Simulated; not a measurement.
**Run report: CdF$_{2}$, single-point calculation**

CdF$_{2}$ (3 atoms in the cell), computed with DFT r2SCAN, scalar-relativistic, plane waves, PAW, no spin polarisation.

The structure derives from an entry of the Crystallography Open Database. It belongs to a series of runs on one base structure; here: all Cd atoms moved +0.025 Å, as atom 1 along Cartesian [0 1 0]. Figures and captions count atoms from 1; the log counts them from 0 in places.

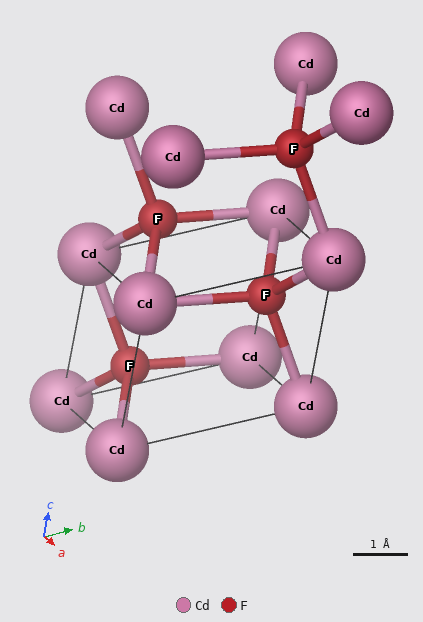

*The structure as given in the input (ball-and-stick view of the cell of the calculation, repeated 1 × 1 × 2, seen slightly off an axis). An atom can appear more than once, as a periodic image.*

Near neighbours in the periodic cell (some may lie outside the picture): Cd has 8 F at 2.32 to 2.35 Å; F has 4 Cd at 2.32 to 2.35 Å.

### The input
```yaml
crystal:
  lattice:
    - [0.0, 2.694, 2.694]
    - [2.694, 0.0, 2.694]
    - [2.694, 2.694, 0.0]
  atoms:
    - { symbol: Cd, position: [0.0046399406, -0.0046399406, 0.0046399406] }
    - { symbol: F, position: [0.25, 0.25, 0.25] }
    - { symbol: F, position: [0.75, 0.75, 0.75] }
basis:
  ecutwfc: 500
kpoints:
  mp_grid: { grid: [8, 8, 8] }
hamiltonian:
  xc: r2scan
scf:
  occupations: { method: gaussian, width: 0.05 }
output:
  forces: true
  stress: true
  eigenvalues: true
  write_density: true
  write_potential: true
  elf: true
  volumetric_format: npy
```

Run on 1 thread of Oxide Virtual Turin-like (Zen 5), 32 GiB of memory available, shared host.

Launch command:
```bash
dft run input.yaml --threads 1 --pin off --max-ram 2560MiB --backend cpu --events-out ev --progress --plain --runs-dir out
```

### Log
```
Engine: dft, x86_64-unknown-linux-gnu
Pseudopotentials: kind: paw
Pseudopotential: Cd, paw, valence charge 20, recommended cutoff 500 eV (meta_gga), Cd.paw
Pseudopotential: F, paw, valence charge 7, recommended cutoff 500 eV (meta_gga), F.paw
Functional definition: r2SCAN
  parameter k0 = 0.174
  parameter k1 = 0.065
  parameter a1 = 4.9479
  exchange = r2scan_x(k0 = k0, k1 = k1, a1 = a1)
  correlation = r2scan_c
Crystal: 3 atoms, lattice volume = 39.104 Å³
Basis set: ecut = 500 eV, 965 PW (Γ), exchange–correlation on 120×120×120 points (64 copies of the dense FFT grid, shifted against one another)
Bands: 21, of which v1, the nominal top of the filled ones, is band 17 counted from 1 (16 counted from 0)
Symmetry: 8 space group operations
Space group: I4mm (ITA 107), of the structure as read, at distance tolerance 3.4e-5 Å
k-points: 59 of 512 (time reversal used)
Non-local potential: Cd, projectors of the file, l = 0: 3, l = 1: 2, l = 2: 2, l = 3: 1
Non-local potential: F, projectors of the file, l = 0: 2, l = 1: 2, l = 2: 1
PAW form: soft (Blöchl's): semilocal exchange-correlation on the pseudo side does not see the compensation charge
PAW frozen core: Cd, regenerated for the run's functional (the file was generated under x = pbe(κ = 0.804, μ = 0.2195149727645171), c = pbe(β = 0.06672455060314922))
PAW frozen core: F, regenerated for the run's functional (the file was generated under x = pbe(κ = 0.804, μ = 0.2195149727645171), c = pbe(β = 0.06672455060314922))
PAW one-centre angular grid: Cd, 590 points (default); XC on 160 Gauss nodes
PAW one-centre angular grid: F, 302 points (default); XC on 160 Gauss nodes
Initial density: superposition of atomic densities (neutral atoms: chi_scale 0, normalization atom), corrected by the library's trained network
Initial wavefunctions: pseudopotential atomic-orbital guess
Functional: x = r2scan, c = r2scan; τ floored in thin density (d = 2e-4 eV/Å³)
SCF iter   1: F=—  HF=-9889.347141 eV  |F-HF|=—  |Δ(HF+E_count)|=         —  Δρ=1.09e-2  dr2=3.62e-2  dr2_τ=7.63e-2  ethr=1.77e-3  ⟨swp⟩=5.8  Hψ=5113  notcnv=0
preconditioner: auto → none  [insulator: Δε(μ)=3.940 eV  Ē_g=17.721 eV  σ=0.050 eV  W_gap=1.00  n_scr=14 (ndim 8)  ℏωp=30.3 eV  f_vac=0.142  D(μ)=0.00/eV (n_scr^D=0)  ε∞_Penn≈3.9]
SCF iter   2: F=—  HF=-9889.376782 eV  |F-HF|=—  |Δ(HF+E_count)|=   2.96e-2  Δρ=6.29e-3  dr2=4.74e-3  dr2_τ=1.68e-3  ethr=1.06e-4  ⟨swp⟩=2.0  Hψ=2714  notcnv=0
SCF iter   3: F=—  HF=-9889.376398 eV  |F-HF|=—  |Δ(HF+E_count)|=   3.84e-4  Δρ=2.38e-3  dr2=9.36e-4  dr2_τ=2.47e-4  ethr=1.39e-5  ⟨swp⟩=2.0  Hψ=2138  notcnv=0
SCF iter   4: F=—  HF=-9889.376461 eV  |F-HF|=—  |Δ(HF+E_count)|=   6.31e-5  Δρ=8.76e-4  dr2=1.50e-4  dr2_τ=1.93e-5  ethr=2.75e-6  ⟨swp⟩=2.1  Hψ=1850  notcnv=0
SCF iter   5: F=—  HF=-9889.376454 eV  |F-HF|=—  |Δ(HF+E_count)|=   7.49e-6  Δρ=1.47e-4  dr2=4.26e-6  dr2_τ=9.37e-7  ethr=4.42e-7  ⟨swp⟩=2.8  Hψ=2290  notcnv=0
SCF iter   6: F=—  HF=-9889.376440 eV  |F-HF|=—  |Δ(HF+E_count)|=   1.41e-5  Δρ=3.50e-5  dr2=3.61e-7  dr2_τ=2.87e-8  ethr=1.25e-8  ⟨swp⟩=2.6  Hψ=2126  notcnv=0
SCF iter   7: F=-9889.376440 eV  HF=-9889.376440 eV  |F-HF|=2.38e-9  |Δ(HF+E_count)|=   2.88e-8  Δρ=4.50e-6  dr2=5.66e-9  dr2_τ=5.23e-10  ethr=2.94e-10  ⟨swp⟩=8.2  Hψ=7565  notcnv=0
SCF 1 converged in 7 iterations: F = -9889.376440 eV  dr2 = 5.66e-9
  greatest PAW one-centre occupation: 1.003 electrons in one spin orbital (limit 2), on the Cd atom at site 0 (counted from 0), in its partial waves of l = 1
```

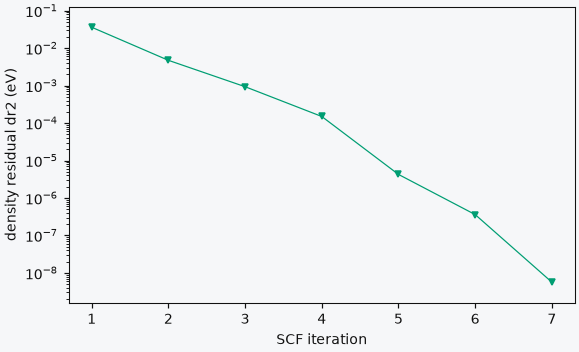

*Convergence of the self-consistent field: density residual dr2 against the SCF iteration.*

The residual falls at every step.

```
SCF converged after 7 iterations
Free energy (F): -9889.376440 eV
Harris-Foulkes:  -9889.376440 eV  (|F-HF|=2.38e-9)
Internal energy: -9889.376440 eV  (E = F + TS)
E sigma→0 (E₀):  -9889.376440 eV
Fermi energy:    7.775121 eV
--- Per-component energies (eV) ---
  E_band       = -519.598080
  E_kinetic    = 922.487779
  E_local      = -4241.813864  (includes V_loc(G=0)·N_el)
  E_nonlocal   = 184.175598
  E_hartree    = 1882.084571
  E_xc         = -326.089511
  E_vxc        = -476.252925  (∫ρ·V_xc dr)
  E_paw        = -4515.874016  (= ΣΔE_a)
  E_vpaw       = -705.970727  (= ΣTr[D̂ρ^β])
  E_aug_tail   = 0.002259  (compensation charges beyond the density's cutoff)
  E_vtau       = 33.608082  (kinetic-family band-sum trace: ∫τ·v_τ [+ j·A + Jᵃ·Aᵃ] dr)
  E_ewald      = -3793.721701
  E_core_change = -0.627554  (= ΣΔE_core)
  E_smearing   = -0.000000  (= −TS)
  E_closure    = 0.000000  (closes the sum)
  Σ components = -9889.376440   (vs F -9889.376440, Δ=0.00e0)
--- Forces (eV/Å), atoms counted from 1 ---
  atom   1  Cd     0.00000000    -0.13168435     0.00000000
  atom   2  F     -0.00000000     0.06581034    -0.00000000
  atom   3  F      0.00000000     0.06581034     0.00000000
  max |Σ_I F_I| component: 6.37e-5 eV/Å
--- Stress (GPa, compression-positive) ---
        0.075330      -0.000000       0.000000
       -0.000000       0.049418       0.000000
        0.000000       0.000000       0.075330
  P = ⅓ Tr σ = 0.0667 GPa (0.667 kbar)
--- Band table (eV; the first three rows and the last of 59) ---
  k-point 0: bands = ["-95.0523", "-55.2563", "-55.2560", "-55.2560", "-16.0490", "-14.9912", "0.2361", "0.2361", "0.2376", "1.4490", "1.4508", "4.8872", "4.8872", "4.8898", "5.3646", "5.3646", "5.3653", "9.6718", "19.5161", "19.5181", "19.5181"]
  k-point 1: bands = ["-95.0523", "-55.2565", "-55.2562", "-55.2560", "-16.0015", "-15.0335", "0.2943", "0.2954", "0.4053", "1.4311", "1.4326", "4.4438", "4.7841", "4.7856", "5.2638", "5.3763", "5.3795", "10.2300", "18.6875", "19.7633", "19.7634"]
  k-point 2: bands = ["-95.0523", "-55.2573", "-55.2564", "-55.2562", "-15.8727", "-15.1481", "0.4316", "0.4321", "0.8524", "1.4162", "1.4171", "3.7431", "4.5058", "4.5061", "4.7616", "5.4130", "5.4143", "11.5338", "17.4041", "20.4065", "20.4065"]
  k-point 58: bands = ["-95.0522", "-55.2587", "-55.2569", "-55.2569", "-15.6047", "-15.3474", "0.4779", "1.1960", "1.1960", "1.5593", "1.7460", "2.8251", "2.9190", "2.9190", "5.3559", "5.7845", "5.7845", "14.7984", "16.4665", "18.0946", "21.1907"]
```

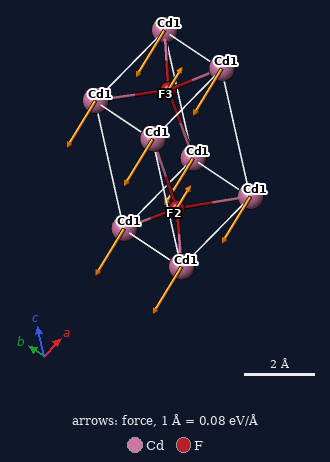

*Forces on the atoms as orange arrows (ball-and-stick view of the cell of the calculation, seen slightly off an axis; atoms are numbered from 1 in the order of the input).*

The largest act on Cd1 (0.13 eV/Å); F2, F3 (0.07 eV/Å). The geometry is not a stationary point of this energy.

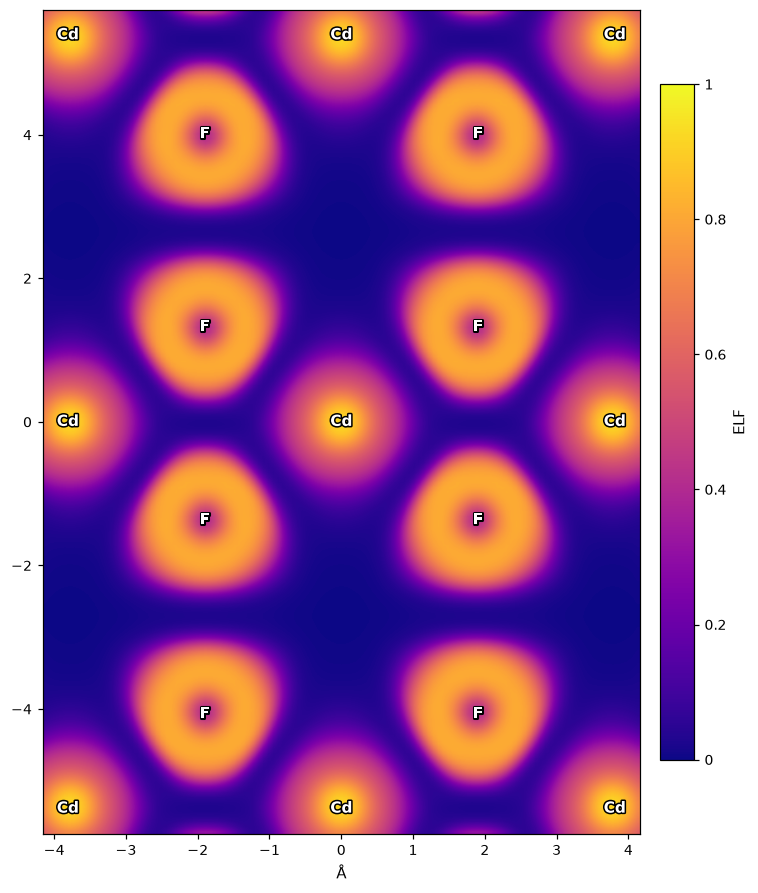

*ELF on the (100) plane of the conventional cell.*

Atoms in the plane: Cd and F. Cd–F (2.32 Å): the ELF is about 0.05 at the midpoint (a largely ionic contact). The strong features right at Cd lie inside the PAW spheres (semicore, d or f shells) and say nothing about bonding. The fields are those of the smooth PAW valence density.

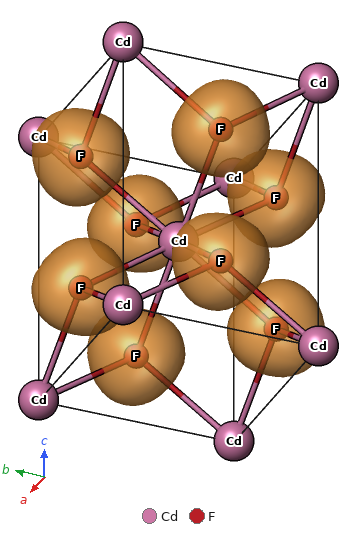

*Isosurface of the electron localisation function at 0.6 (orange), seen at an oblique angle. Only the valence region is drawn (cores and ρ < 0.01 e/Å³ removed). Sticks mark near contacts. The outline is the cell set on symmetry axes.*

Along the contacts the grid gives the following. Cd–F (2.32 Å): the ELF peaks at about 0.80 in the valence shell of F, 0.6 Å from its nucleus, and drops to about 0.05 between the two atoms (a largely ionic contact).

### Key numbers

```tsv
quantity	value
outcome	converged
space group (tolerance 0.01 Å)	I4mm (107)
electrons treated	34
free energy	−9889.3764 eV
Fermi energy	7.775 eV
gap on the k-point mesh	3.79 eV
pressure	0.07 GPa
largest force (length of the vector)	0.132 eV/Å
wall time	5 s
peak memory	0.49 GiB
```
